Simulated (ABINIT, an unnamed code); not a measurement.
# Rb (Im-3m): electron-phonon coupling, part 3 of 6

Wanted: the coupling constant λ of Rb (Im-3m) at ambient pressure.

ABINIT 10.8.3; DFT PBE, scalar-relativistic, plane waves, PseudoDojo norm-conserving pseudopotentials.

So far. Step 2 (Relaxation): The volume changes by +0.8 % from the cell with which this run began. Step 3 (Self-consistent run for the response): The cell stands at -0.23 GPa: the relaxation ran with a smoothed and higher cutoff, and the difference is a stress of the finite basis. The relaxed cell has a = 5.677 Å (conventional setting).

The database entry behind the starting cell lists a temperature near 78 K, so it need not match the best structure at ambient conditions.

### 6. Interpolated phonon bands

anaddb transforms the dynamical matrices to force constants and back along the path; points of the mesh come back as solved, but for the sum rule and, in polar crystals, the LO-TO term at Γ; the rest is interpolation.

File anaddb.abi:

```
ddb_filepath "all_DDB"
output_file "anaddb.abo"
outdata_prefix "anaddb"
ifcflag 1
ngqpt 4 4 4
nqshft 1
q1shft 0.0 0.0 0.0
asr 1
chneut 0
dipdip 0
dipquad 0
quadquad 0
enunit 0
eivec 0
nph1l 62
qph1l 
    0.0 0.0 0.0 1.0
    0.05 -0.05 0.05 1.0
    0.1 -0.1 0.1 1.0
    0.15 -0.15 0.15 1.0
    0.2 -0.2 0.2 1.0
    0.25 -0.25 0.25 1.0
    0.3 -0.3 0.3 1.0
    0.35 -0.35 0.35 1.0
    0.4 -0.4 0.4 1.0
    0.45 -0.45 0.45 1.0
    0.5 -0.5 0.5 1.0
    0.45 -0.45 0.5 1.0
    0.4 -0.4 0.5 1.0
    0.35 -0.35 0.5 1.0
    0.3 -0.3 0.5 1.0
    0.25 -0.25 0.5 1.0
    0.2 -0.2 0.5 1.0
    0.15 -0.15 0.5 1.0
    0.1 -0.1 0.5 1.0
    0.05 -0.05 0.5 1.0
    0.0 0.0 0.5 1.0
    0.0 0.0 0.45 1.0
    0.0 0.0 0.4 1.0
    0.0 0.0 0.35 1.0
    0.0 0.0 0.3 1.0
    0.0 0.0 0.25 1.0
    0.0 0.0 0.2 1.0
    0.0 0.0 0.15 1.0
    0.0 0.0 0.1 1.0
    0.0 0.0 0.05 1.0
    0.0 0.0 0.0 1.0
    0.025 0.025 0.025 1.0
    0.05 0.05 0.05 1.0
    0.075 0.075 0.075 1.0
    0.1 0.1 0.1 1.0
    0.125 0.125 0.125 1.0
    0.15 0.15 0.15 1.0
    0.175 0.175 0.175 1.0
    0.2 0.2 0.2 1.0
    0.225 0.225 0.225 1.0
    0.25 0.25 0.25 1.0
    0.275 0.175 0.275 1.0
    0.3 0.1 0.3 1.0
    0.325 0.025 0.325 1.0
    0.35 -0.05 0.35 1.0
    0.375 -0.125 0.375 1.0
    0.4 -0.2 0.4 1.0
    0.425 -0.275 0.425 1.0
    0.45 -0.35 0.45 1.0
    0.475 -0.425 0.475 1.0
    0.5 -0.5 0.5 1.0
    0.25 0.25 0.25 1.0
    0.225 0.225 0.275 1.0
    0.2 0.2 0.3 1.0
    0.175 0.175 0.325 1.0
    0.15 0.15 0.35 1.0
    0.125 0.125 0.375 1.0
    0.1 0.1 0.4 1.0
    0.075 0.075 0.425 1.0
    0.05 0.05 0.45 1.0
    0.025 0.025 0.475 1.0
    0.0 0.0 0.5 1.0
```

File mrgddb.in:

```
all_DDB
merged
8
dfpt_gammao_DDB
dfpt_qo_DS1_DDB
dfpt_qo_DS2_DDB
dfpt_qo_DS3_DDB
dfpt_qo_DS4_DDB
dfpt_qo_DS5_DDB
dfpt_qo_DS6_DDB
dfpt_qo_DS7_DDB
```

Started as:

```console
mrgddb < mrgddb.in > mrgddb.log
OMP_NUM_THREADS=1 anaddb anaddb.abi > anaddb.log
```

Numbers of over 12 decimals in the logs are rounded to 6 here.

anaddb.abo, the main output file:

```text
[banners, grids, parts of the stress and lines that vanish by symmetry left out]
-outvars_anaddb: echo values of input variables ----------------------

 Flags :
[...]
Phonon wavevector (reduced coordinates) :  0.00000  0.00000  0.00000
 Phonon energies in Hartree :
[...]
Phonon frequencies in cm-1    :
-  0.000000E+00  0.000000E+00  0.000000E+00
[...]
Phonon wavevector (reduced coordinates) :  0.05000 -0.05000  0.05000
 Phonon energies in Hartree :
[...]
Phonon frequencies in cm-1    :
-  6.461786E+00  6.461786E+00  8.118000E+00
[...]
Phonon wavevector (reduced coordinates) :  0.10000 -0.10000  0.10000
 Phonon energies in Hartree :
[...]
Phonon frequencies in cm-1    :
-  1.287440E+01  1.287440E+01  1.579612E+01
[...]
Phonon wavevector (reduced coordinates) :  0.15000 -0.15000  0.15000
 Phonon energies in Hartree :
[...]
Phonon frequencies in cm-1    :
-  1.912418E+01  1.912418E+01  2.266456E+01
  Phonon wavevector (reduced coordinates) :  0.20000 -0.20000  0.20000
 Phonon energies in Hartree :
[...]
Phonon frequencies in cm-1    :
-  2.502853E+01  2.502853E+01  2.849343E+01
  Phonon wavevector (reduced coordinates) :  0.25000 -0.25000  0.25000
 Phonon energies in Hartree :
[...]
Phonon frequencies in cm-1    :
-  3.038745E+01  3.038745E+01  3.323687E+01
  Phonon wavevector (reduced coordinates) :  0.30000 -0.30000  0.30000
 Phonon energies in Hartree :
[...]
Phonon frequencies in cm-1    :
-  3.503528E+01  3.503528E+01  3.700769E+01
  Phonon wavevector (reduced coordinates) :  0.35000 -0.35000  0.35000
 Phonon energies in Hartree :
[...]
Phonon frequencies in cm-1    :
-  3.884726E+01  3.884726E+01  3.996738E+01
  Phonon wavevector (reduced coordinates) :  0.40000 -0.40000  0.40000
 Phonon energies in Hartree :
[...]
Phonon frequencies in cm-1    :
-  4.170947E+01  4.170947E+01  4.219120E+01
  Phonon wavevector (reduced coordinates) :  0.45000 -0.45000  0.45000
 Phonon energies in Hartree :
[...]
Phonon frequencies in cm-1    :
-  4.349965E+01  4.349965E+01  4.361515E+01
  Phonon wavevector (reduced coordinates) :  0.50000 -0.50000  0.50000
 Phonon energies in Hartree :
[...]
Phonon frequencies in cm-1    :
-  4.411093E+01  4.411093E+01  4.411093E+01
  Phonon wavevector (reduced coordinates) :  0.45000 -0.45000  0.50000
 Phonon energies in Hartree :
[...]
Phonon frequencies in cm-1    :
-  4.350052E+01  4.380548E+01  4.416615E+01
  Phonon wavevector (reduced coordinates) :  0.40000 -0.40000  0.50000
 Phonon energies in Hartree :
[...]
Phonon frequencies in cm-1    :
-  4.170633E+01  4.291459E+01  4.433386E+01
  Phonon wavevector (reduced coordinates) :  0.35000 -0.35000  0.50000
 Phonon energies in Hartree :
[...]
Phonon frequencies in cm-1    :
-  3.883465E+01  4.151007E+01  4.461629E+01
[...]
Phonon wavevector (reduced coordinates) :  0.17500  0.17500  0.32500
 Phonon energies in Hartree :
[...]
Phonon frequencies in cm-1    :
-  2.701747E+01  3.429496E+01  4.144014E+01
  Phonon wavevector (reduced coordinates) :  0.15000  0.15000  0.35000
 Phonon energies in Hartree :
[...]
Phonon frequencies in cm-1    :
-  2.396104E+01  3.362257E+01  4.301087E+01
  Phonon wavevector (reduced coordinates) :  0.12500  0.12500  0.37500
 Phonon energies in Hartree :
[...]
Phonon frequencies in cm-1    :
-  2.081938E+01  3.283223E+01  4.432703E+01
  Phonon wavevector (reduced coordinates) :  0.10000  0.10000  0.40000
 Phonon energies in Hartree :
[...]
Phonon frequencies in cm-1    :
-  1.766667E+01  3.199120E+01  4.539193E+01
  Phonon wavevector (reduced coordinates) :  0.07500  0.07500  0.42500
 Phonon energies in Hartree :
[...]
Phonon frequencies in cm-1    :
-  1.462073E+01  3.118559E+01  4.621094E+01
  Phonon wavevector (reduced coordinates) :  0.05000  0.05000  0.45000
 Phonon energies in Hartree :
[...]
Phonon frequencies in cm-1    :
-  1.188918E+01  3.051218E+01  4.679017E+01
  Phonon wavevector (reduced coordinates) :  0.02500  0.02500  0.47500
 Phonon energies in Hartree :
[...]
Phonon frequencies in cm-1    :
-  9.850270E+00  3.006291E+01  4.713515E+01
  Phonon wavevector (reduced coordinates) :  0.00000  0.00000  0.50000
 Phonon energies in Hartree :
[...]
Phonon frequencies in cm-1    :
-  9.061221E+00  2.990490E+01  4.724970E+01
-
```

Numbers from this step:

| Quantity | Value |
| --- | --- |
| lowest frequency on the path | 0 cm⁻¹ |

Anaddb. The phonon branches at the labelled points (cm⁻¹):

```tsv
point	branch 1	branch 2	branch 3
Γ	0	0	0
H	44	44	44
N	9	30	47
Γ	0	0	0
P	35	35	35
H	44	44	44
jump to P	35	35	35
N	9	30	47
```

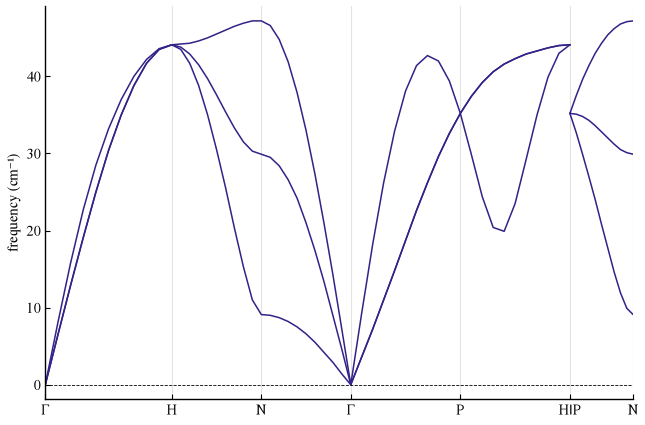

Phonon branches along the path.

All branches are real along the path.

### 7. Density of states

Sums over the zone need many more wavevectors than were solved, so the interpolation is sampled on a dense mesh.

File anaddb.abi:

```
ddb_filepath "all_DDB"
output_file "anaddb.abo"
outdata_prefix "anaddb"
ifcflag 1
ngqpt 4 4 4
nqshft 1
q1shft 0.0 0.0 0.0
asr 1
chneut 0
dipdip 0
dipquad 0
quadquad 0
prtdos 2
ng2qpt 11 11 11
dosdeltae 4.5563e-06
ntemper 11
temperinc 100.0
tempermin 0.0
```

Started as:

```console
OMP_NUM_THREADS=1 anaddb anaddb.abi > anaddb.log
```

anaddb.abo, the main output file:

```text
[banners, grids, parts of the stress and lines that vanish by symmetry left out]
-outvars_anaddb: echo values of input variables ----------------------

 Flags :
     ifcflag         1
 Miscellaneous information :
         asr         1
      chneut         0
 Interatomic Force Constants Inputs :
      dipdip         0
     dipquad         0
    quadquad         0
      ifcana         0
      ifcout         0
 Description of grid 1 :
        brav         1
       ngqpt         4         4         4
      nqshft         1
      q1shft
                     0.00000000E+00  0.00000000E+00  0.00000000E+00
 Phonon DOS information :
   dosdeltae  4.55630000E-06
    dossmear  4.55633525E-06
 Description of grid 2 (Fourier interp. or BZ sampling):
      ng2qpt        11        11        11
      ngrids         4
      q2shft         0.00000000E+00  0.00000000E+00  0.00000000E+00

================================================================================

 read the DDB information and perform some checks

  ==== Info on the Cryst% object ====
 Real(R)+Recip(G) space primitive vectors, cartesian coordinates (Bohr,Bohr^-1):
 R(1)= -5.3636248  5.3636248  5.3636248  G(1)=  0.0000000  0.0932205  0.0932205
 R(2)=  5.3636248 -5.3636248  5.3636248  G(2)=  0.0932205  0.0000000  0.0932205
 R(3)=  5.3636248  5.3636248 -5.3636248  G(3)=  0.0932205  0.0932205  0.0000000
 Unit cell volume ucvol=  6.1721314E+02 bohr^3
 Angles (23,13,12)=  1.09471221E+02  1.09471221E+02  1.09471221E+02 degrees
 Time-reversal symmetry is present
 Reduced atomic positions [iatom, xred, symbol]:
    1)    0.0000000  0.0000000  0.0000000  Rb

 DDB file with 8 blocks has been read.

================================================================================

 Calculation of the interatomic forces

       Homogeneous q point set in the B.Z.
 Grid q points  :       64
  1)   0.00000000E+00  0.00000000E+00  0.00000000E+00
  2)   2.50000000E-01  0.00000000E+00  0.00000000E+00
  3)   5.00000000E-01  0.00000000E+00  0.00000000E+00
  4)  -2.50000000E-01  0.00000000E+00  0.00000000E+00
  5)   0.00000000E+00  2.50000000E-01  0.00000000E+00
  6)   2.50000000E-01  2.50000000E-01  0.00000000E+00
  7)   5.00000000E-01  2.50000000E-01  0.00000000E+00
  8)  -2.50000000E-01  2.50000000E-01  0.00000000E+00
  9)   0.00000000E+00  5.00000000E-01  0.00000000E+00
 10)   2.50000000E-01  5.00000000E-01  0.00000000E+00
 11)   5.00000000E-01  5.00000000E-01  0.00000000E+00
 12)  -2.50000000E-01  5.00000000E-01  0.00000000E+00
 13)   0.00000000E+00 -2.50000000E-01  0.00000000E+00
 14)   2.50000000E-01 -2.50000000E-01  0.00000000E+00
[...]
58)   2.50000000E-01  5.00000000E-01 -2.50000000E-01
 59)   5.00000000E-01  5.00000000E-01 -2.50000000E-01
 60)  -2.50000000E-01  5.00000000E-01 -2.50000000E-01
 61)   0.00000000E+00 -2.50000000E-01 -2.50000000E-01
 62)   2.50000000E-01 -2.50000000E-01 -2.50000000E-01
 63)   5.00000000E-01 -2.50000000E-01 -2.50000000E-01
 64)  -2.50000000E-01 -2.50000000E-01 -2.50000000E-01

 The interatomic forces have been obtained

================================================================================

 Calculation of phonon density of states

 Average speed of sound partial sums:     0.4735421274E-03 (at units)
-                                   =           1.0360 [km/s]

 Debye frequency from partial sums:     0.2167856621E-03 (Ha)
-                                 =     0.1426381135E+01 (THz)
-Debye temperature from partial sums:     0.6845549782E+02 (K)

 Average speed of sound:     0.2839980855E-03 (at units)
-                      =           0.6213 [km/s]

 Debye frequency from DOS:     0.1300131698E-03 (Ha)
-                        =     0.8554455625E+00 (THz)
-Debye temperature from DOS:     0.4105491190E+02 (K)

-
```

Read from the output:

| Property | Result |
| --- | --- |
| share of modes beyond 3i cm⁻¹ on the dense interpolated mesh | 0 |
| zero-point energy per atom | 5.68 meV |
| heat capacity at 300 K | 24.89 J/(mol atoms K) |
| vibrational entropy at 300 K | 74.94 J/(mol atoms K) |

The phonon density of states has structure finer than the step of the table below, so its rows give means over 5 cm⁻¹, whole bins alone (the curve runs from -30 to 77 cm⁻¹). Peaks (cm⁻¹: height): 44.0: 0.264.

Tetrahedra. Table of phonon density of states by wavenumber; means over each step:

```tsv
wavenumber (cm⁻¹)	phonon density of states (1/cm⁻¹/cell)
-5	0
0	2.9e-4
5	0.00427
10	0.0302
15	0.0613
20	0.0737
25	0.0621
30	0.0849
35	0.0854
40	0.0866
45	0.117
50	0
```

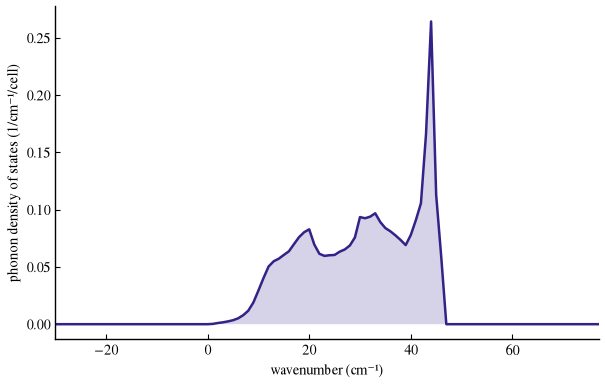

Phonon density of states against wavenumber.

Harmonic thermodynamic functions per atom, summed over the density of states scaled to three modes an atom; melting is ignored. Thermodynamic functions:

```tsv
T (K)	F_vib (meV/atom)	S (J/mol-atom/K)	C_V (J/mol-atom/K)
0	5.68	0	0
50	-2.27	31.11	23.24
100	-23.16	47.74	24.5
200	-82.51	64.86	24.83
300	-155.3	74.94	24.89
400	-236.9	82.11	24.91
500	-325	87.67	24.93
600	-418.2	92.21	24.93
700	-515.9	96.06	24.93
800	-617.2	99.39	24.94
900	-721.7	102.3	24.94
1000	-829.2	105	24.94
```

At 300 K the heat capacity has reached 100 % of the Dulong-Petit value.

### 8. Levels on a dense mesh

The coupling is a sum over pairs of states at the Fermi level and needs a much denser mesh than the density does.

File nscf.abi:

```
# bands on a dense mesh
iscf -2
getden_filepath "gso_DEN"
tolwfr 1.0d-16
nbdbuf 2
prtwf 1

# basis, mesh and filling
ecut 20.0
ngkpt 16 16 16
nshiftk 1
shiftk 0.0 0.0 0.0
istwfk *1
occopt 7
tsmear 0.01
nband 10
nstep 100
diemac 1000000.0
prtebands 0
prtgsr 0

# cell and atoms
acell 3*1.0 Angstrom
rprim 
    -2.838308012 2.838308012 2.838308012
    2.838308012 -2.838308012 2.838308012
    2.838308012 2.838308012 -2.838308012
ntypat 1
znucl 37
natom 1
typat 1
xred 
    0.0 0.0 0.0
pp_dirpath "./pseudo"
pseudos "Rb.upf"
```

Started as:

```console
OMP_NUM_THREADS=1 mpirun -n 4 abinit nscf.abi > nscf.log
```

nscf.abo, the main output file:

```text
[banners, grids, parts of the stress and lines that vanish by symmetry left out]
- input  file    -> nscf.abi
- output file    -> nscf.abo
- root for input  files -> nscfi
[...]
Symmetries : space group Im -3 m (#229); Bravais cI (body-center cubic)
[...]
mpw =        2661          nfft =       64000          nkpt =         145
[...]
== DATASET  1 ==================================================================
[...]
cutoff_energies: {ecut:  20.0, pawecutdg:  -1.0, }
[...]
-outvars: echo values of variables after computation
            acell      1.8897261259E+00  1.8897261259E+00  1.8897261259E+00 Bohr
================================================================================
```

(Continued in part 4 of 6.)

[Host names and launcher messages were left out of these logs when they were recorded.]

[Logs are printed without paths, hosts, clocks, repeated set-up lines and the standing remarks that a program may print on its own settings, such as how far it seeks lower states.]

[Hosts, paths, dates, database ids (printed as entryN), source tags and the programs' standing remarks are cut or masked in the printed files.]
